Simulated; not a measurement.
# The self-interstitial H_i (6-fold void) in MgH2 (Pbcn) at charge −1, part 2 of 2

Aim: the structure, spin and electronic states of H_i (6-fold void) in MgH2 (Pbcn) with charge −1. The model is a cell of 96 host atoms with 1 H put in.

Plane-wave PAW DFT, PBEsol; relaxation and single points of a defect supercell at fixed charge in a uniform background.

So far: The structure; Relaxing the atoms, PBEsol.

### Step 3. Single point

Level of this step: plane-wave PAW DFT, PBEsol; single point of a charged defect supercell on the structure relaxed with PBEsol.

The relaxed structure is kept and the sampling changed to a 2×2×2 shifted mesh. This run also reports how far each state near the gap is spread.

The sampling is now a 2×2×2 shifted mesh.

File qm1.point/input.yaml:

```yaml
crystal:
  checkpoint: "../qm1.relax.run"
  host: checkpoint
total_charge: -1
basis:
  ecutwfc: 420
  xc_grid: 2
hamiltonian:
  xc: pbesol
kpoints:
  mp_grid: { grid: [2, 2, 2], shift: [0.5, 0.5, 0.5] }
scf:
  occupations: { method: fermi_dirac, width: 0.01 }
  max_iter: 100
output:
  forces: true
  eigenvalues: true
  charged_corrections:
    epsilon: [4.23, 4.33, 4.34]
    static_epsilon: [11.82, 11.4, 11.83]
    defect_position: [0.0, 0.43716, 0.375]
  eigenstates: { localisation: true }
  populations: true
  band_densities: [{ bands: [v1, v1] }, { bands: [c1, c1] }]
  write_density: true
  write_potential: true
  volumetric_format: npy
  elf: true
checkpoint:
  read: "../qm1.relax.run"
  write: "../qm1.point.run"
  compress: false
  write_wavefunctions: false
  write_every: 100000
```

The run is started by

```console
$ dft run input.yaml --threads 4 --pin off --max-ram 7536MiB --backend cpu --events-out ev --progress --plain --runs-dir out
```

Numbers of over 12 decimals in the logs are rounded to 6 here.

Output:

```text
[...]
crystal.checkpoint: the structure is that of <dir>, a `relax` run, at its step 15: its result, under pbesol at a charge of -1 e; 97 atoms read, 0 with a starting moment; crystal.structure_sha256 for this input is
[...]
Crystal: 97 atoms, lattice volume = 945.341 Å³
Basis set: ecut = 420 eV, 18469 PW (Γ), exchange–correlation on 120×150×144 points (8 copies of the dense FFT grid, shifted against one another)
Bands: 290, of which v1, the nominal top of the filled ones, is band 193 counted from 1 (192 counted from 0)
Symmetry: 1 space group operations
[...]
k-points: 4 of 8 (time reversal used)
[...]
SCF iter   4: F=-62214.674417 eV  HF=-62214.674417 eV  |F-HF|=4.08e-9  |Δ(HF+E_count)|=   2.79e-7  Δρ=1.31e-6  dr2=1.56e-8  ethr=2.59e-11  ⟨swp⟩=16.0  Hψ=8086  notcnv=0
SCF 1 converged in 4 iterations: F = -62214.674417 eV  dr2 = 1.56e-8
[...]
SCF converged after 4 iterations
Free energy (F): -62214.674417 eV
[...]
Internal energy: -62214.674417 eV  (E = F + TS)
E sigma→0 (E₀):  -62214.674417 eV
Fermi energy:    4.670404 eV
[...]
--- Forces (eV/Å), atoms counted from 1 ---
  atom   1  Mg     0.00581283    -0.00988658    -0.01612498
  atom   2  Mg     0.00409608     0.00214627     0.00407413
  [... 3 atoms left out ...]
  atom   6  H     -0.00355792     0.00056267     0.00039308
  [... 7 atoms left out ...]
  atom  14  Mg     0.00578325     0.00659838     0.00070397
  [... 13 atoms left out ...]
  atom  28  Mg     0.01430746    -0.01044600    -0.00024187
  [... 7 atoms left out ...]
  atom  36  H      0.00519422    -0.00613339    -0.00885568
  [... 12 atoms left out ...]
  atom  49  Mg    -0.00879233    -0.00138425    -0.00540960
  [... 3 atoms left out ...]
  atom  53  H     -0.00464728     0.00484517    -0.00216471
  [... 1 atom left out ...]
  atom  55  H      0.00417030     0.00802593    -0.00307029
  [... 25 atoms left out ...]
  atom  81  H      0.00339887    -0.01183367    -0.00948890
  [... 15 atoms left out ...]
  atom  97  H     -0.00113849     0.00181240    -0.00128136
  max |Σ_I F_I| component: 1.77e-5 eV/Å
[...]
F Makov-Payne    = n/a  (the rows are of the electrons' constant alone; dft place-levels tells what screens the charge)
[...]
--- Band table (eV) ---
[...]
[... further k-points left out ...]
--- Löwdin populations: 97 sites ---
  site symbol       q [e]
     0     Mg      8.5685
     1     Mg      8.5751
  [... 3 atoms left out ...]
     5      H      1.6692
  [... 7 atoms left out ...]
    13     Mg      8.5719
  [... 13 atoms left out ...]
    27     Mg      8.5606
  [... 7 atoms left out ...]
    35      H      1.6698
  [... 12 atoms left out ...]
    48     Mg      8.5783
  [... 3 atoms left out ...]
    52      H      1.6719
  [... 1 atom left out ...]
    54      H      1.6652
  [... 25 atoms left out ...]
    80      H      1.6708
  [... 15 atoms left out ...]
    96      H      1.6699
  spilling = 0.007776 (of n_electrons = 386.000000)
--- Band densities, each state counted as filled ---
  window                                       electrons  max residual (eV)  cut levels
  bands: [v1, v1]                               2.000000             3.4e-9           0
  bands: [c1, c1]                               2.000000             2.2e-4           0
```

Run time: 79 s. Hardware: 4 threads of Arm Neoverse V1, shared host; peak memory 4.7 GiB; 5 min of CPU time.

The column dr2 measures how far the density is from self-consistency, as an energy; F and HF (Harris–Foulkes) agree once it is small.

Under PBEsol at a 2×2×2 shifted mesh the largest force component on this structure is 0.02 eV/Å.

States next to the filling edge at the first k-point, on the run's own zero (eigenstates.tsv). The participation number counts the atoms that a state is spread over, of 97; bands count from 0.

| spin | band | energy (eV) | occupation | participation | largest share on | share |
| --- | --- | --- | --- | --- | --- | --- |
| both | 187 | 1.972 | 2.00 | 40.9 | H36 | 0.07 |
| both | 188 | 2.021 | 2.00 | 48.5 | H71 | 0.05 |
| both | 189 | 2.063 | 2.00 | 49.2 | H18 | 0.05 |
| both | 190 | 2.125 | 2.00 | 46.7 | H7 | 0.06 |
| both | 191 | 2.182 | 2.00 | 34.9 | H17 | 0.09 |
| both | 192 | 3.218 | 2.00 | 8.9 | H20 | 0.25 |
| both | 193 | 6.120 | 0.00 | 93.6 | H48 | 0.01 |
| both | 194 | 6.325 | 0.00 | 91.0 | H23 | 0.02 |
| both | 195 | 6.493 | 0.00 | 90.0 | Mg1 | 0.02 |
| both | 196 | 6.632 | 0.00 | 86.8 | H32 | 0.02 |
| both | 197 | 6.682 | 0.00 | 85.1 | H22 | 0.02 |

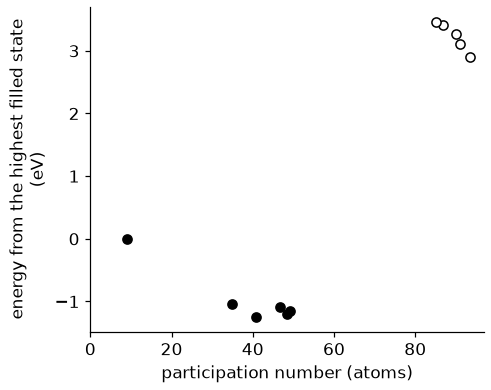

States next to the filling edge at the first k-point: energy against spread. Filled marks are occupied, open marks empty.

Under PBEsol at the first k-point of a 2×2×2 shifted mesh, the highest filled state is spread over 9 of 97 atoms, and the lowest empty one, 2.90 eV above it, is spread over 94 of 97 atoms.

Valence electrons by atom (Löwdin), nearest atoms first, with the excess over far atoms of the same element, which can also hold differences between inequivalent host sites (the log counts sites from 0):

| atom | distance from the centre (Å) | electrons | excess |
| --- | --- | --- | --- |
| H97 | 1.44 | 1.670 | -0.001 |
| H36 | 1.96 | 1.670 | -0.001 |
| H6 | 1.97 | 1.669 | -0.001 |
| H55 | 1.98 | 1.665 | -0.005 |
| H53 | 2.03 | 1.672 | 0.001 |
| H81 | 2.14 | 1.671 | 0.000 |
| Mg1 | 2.15 | 8.569 | -0.008 |
| Mg49 | 2.30 | 8.578 | 0.002 |

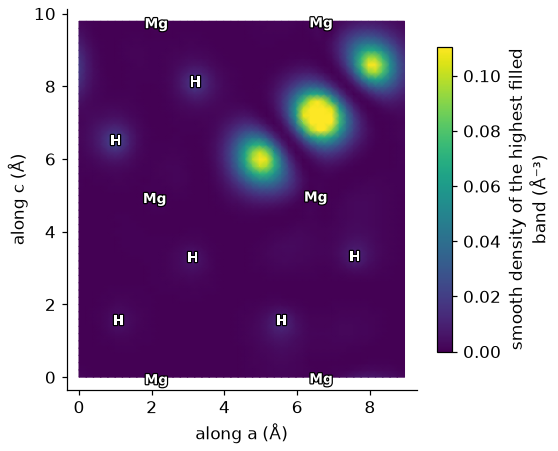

Smooth density of the highest filled band in the ac plane at fractional y = 0.437, through the centre, with atoms of Mg and H within 0.45 Å of it.

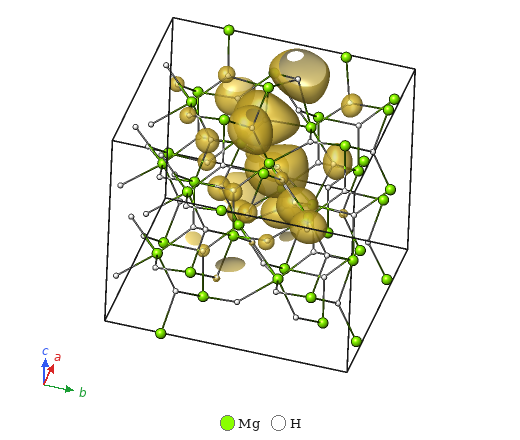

Surface of smooth density of the highest filled band = 0.0065 Å⁻³, which holds about 70 % of the integral of its size.

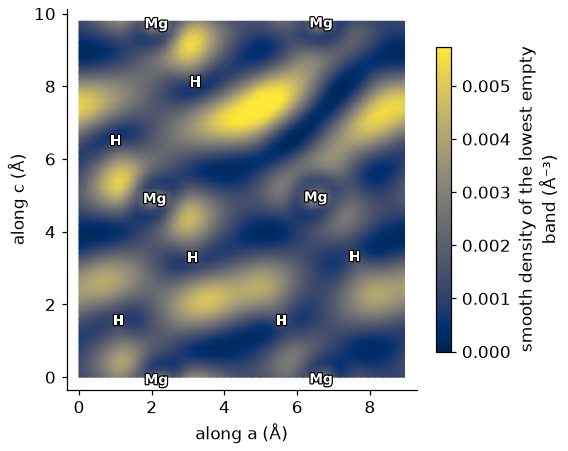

Smooth density of the lowest empty band in the ac plane at fractional y = 0.437, through the centre, with atoms of Mg and H within 0.45 Å of it.

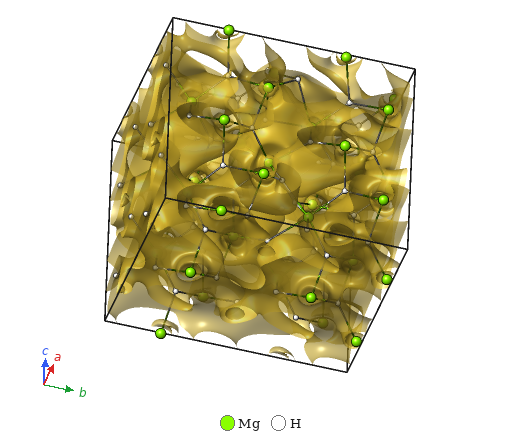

Surface of smooth density of the lowest empty band = 0.002 Å⁻³, which holds about 70 % of the integral of its size.

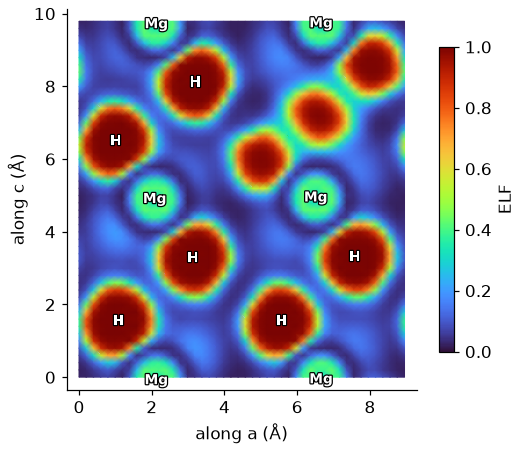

ELF in the ac plane at fractional y = 0.437, through the centre, with atoms of Mg and H within 0.45 Å of it. It is the smooth field of the valence electrons, not physical close to the nuclei.

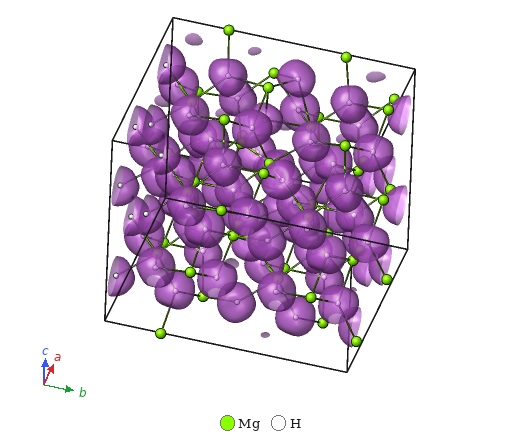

Surface of ELF = 0.85.

### Step 4. Results

```
charge                                                                 : −1
total moment                                                           : none, the run has no spin polarisation
energy gained in the first finished relaxation of this state as set up : 1.87 eV, from the start as set up
largest displacement from the places given at the start                : 1.44 Å
neighbours of H97                                                      : Mg 1.99, Mg 2.01, H 2.18, Mg 2.20, Mg 2.22, H 2.30, H 2.35 Å
highest filled state at the first k-point                              : spread over 9 of 97 atoms
lowest empty state at the first k-point                                : 2.90 eV above it, spread over 94 of 97 atoms
```

In words: At charge −1 the cell relaxes by 1.87 eV from its start (a figure that depends in part on that start) in its first finished relaxation; after the last one (PBEsol) atoms stand up to 1.44 Å from the places given at the start; at the first k-point the highest filled state is spread over 9 of 97 atoms and the lowest empty one lies 2.90 eV above it. The energy fell by 1.874 eV from the randomly displaced start; against the sites as typed, H97 ends farthest off, by 1.44 Å, once the mean shift is taken out. H97 ends 1.44 Å from where it was put, so the defect's name tells the start alone. Keep in mind: the images are only 9.0 Å apart; PBEsol makes the gap too small and tends to spread out bound carriers.

[Logs are printed without paths, hosts, clocks, repeated set-up lines and the standing remarks that a program may print on its own settings, such as how far it seeks lower states.]

[Hosts, paths, dates, database ids (printed as entryN), source tags and the programs' standing remarks are cut or masked in the printed files.]

[A defect's name tells the site on which it was built; relaxed atoms can leave that site.]

[For some hosts the program warned that the k-mesh of the response run may be too coarse for force constants and the static dielectric constant; such warnings are not shown here.]
